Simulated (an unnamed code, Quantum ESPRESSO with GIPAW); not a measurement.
# From 11B NMR to local structure in B2O3

A crystal of composition B2O3 (one database entry, not always the ambient form) has the 11B spectrum and parameters below, calculated by GIPAW (PBEsol; quadrupolar values from a field gradient by the unnamed code; shifts against BF3.Et2O, scatter of the reference line 2 ppm; spans on the shift scale).

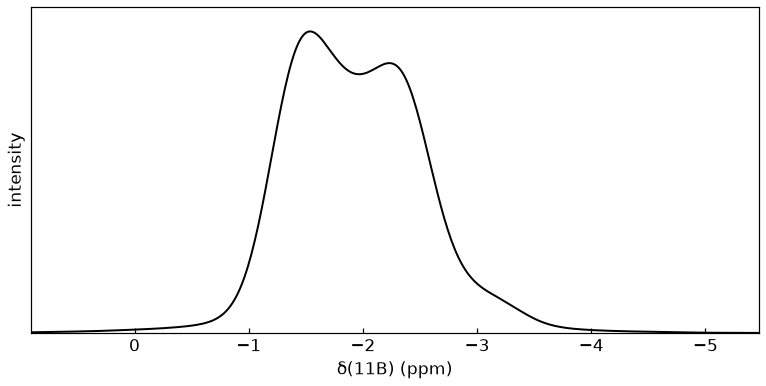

Simulated spectrum: 11B fast MAS, 11.7 T (159.9 MHz), central transition to second order, lines broadened by 0.5 ppm; rigid lattice, with dipolar and J couplings and satellite transitions left out. Most prominent maxima (ppm: height): -1.54: 1.00.

```
line  δ_iso (ppm)  relative area  span (ppm)  skew  |C_Q| (MHz)   η_Q
   A         -1.0              1        23.8  0.77         0.99  0.20
```

**Question.** What do these values say of the surroundings and site symmetry of B?

A: η_Q above zero rules out an axis of order three or more.  The structure behind these values (space group Cmc2_1; other structures could give like values):

```
line  surroundings  neighbours     bonds (Å)  site symmetry
   A           BO4           4  1.38 to 1.51              1
```

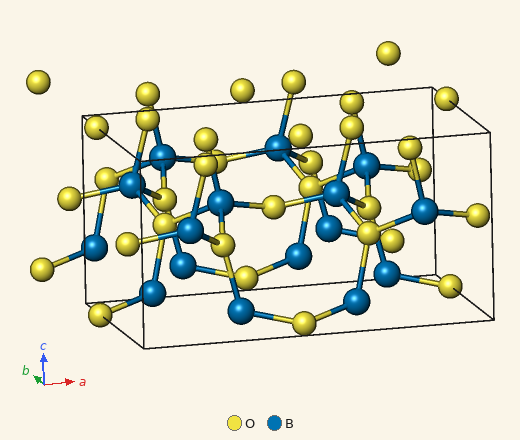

The structure (oxygen yellow, boron blue). Bonds to atoms that aren't drawn are left out. 1×2×1 conventional cells are drawn. Some periodic images of atoms are drawn too.

Measured cost of this study's runs, whether or not they are used above (PBEsol, B2O3, 10 atoms, k-mesh 4×4×4), on shared hosts:

| program | run | cutoff | hardware | wall time |
| --- | --- | --- | --- | --- |
| unnamed code | SCF and fields at the nuclei | 420 eV | 4 threads of Arm Neoverse V1 | 1.7 s |

Each time is that of one step. Some steps read the files of earlier runs, which need not all be listed here.

[Banner, clock, file and message-heading lines were taken out of the pw.x and gipaw.x logs.]

[Logs are printed without paths, hosts, clocks, repeated set-up lines and the standing remarks that a program may print on its own settings, such as how far it seeks lower states.]

[Hosts, paths, dates, database ids (printed as entryN), source tags and the programs' standing remarks are cut or masked in the printed files.]

[This study's Quantum ESPRESSO runs used a patched development version (8.0dev).]
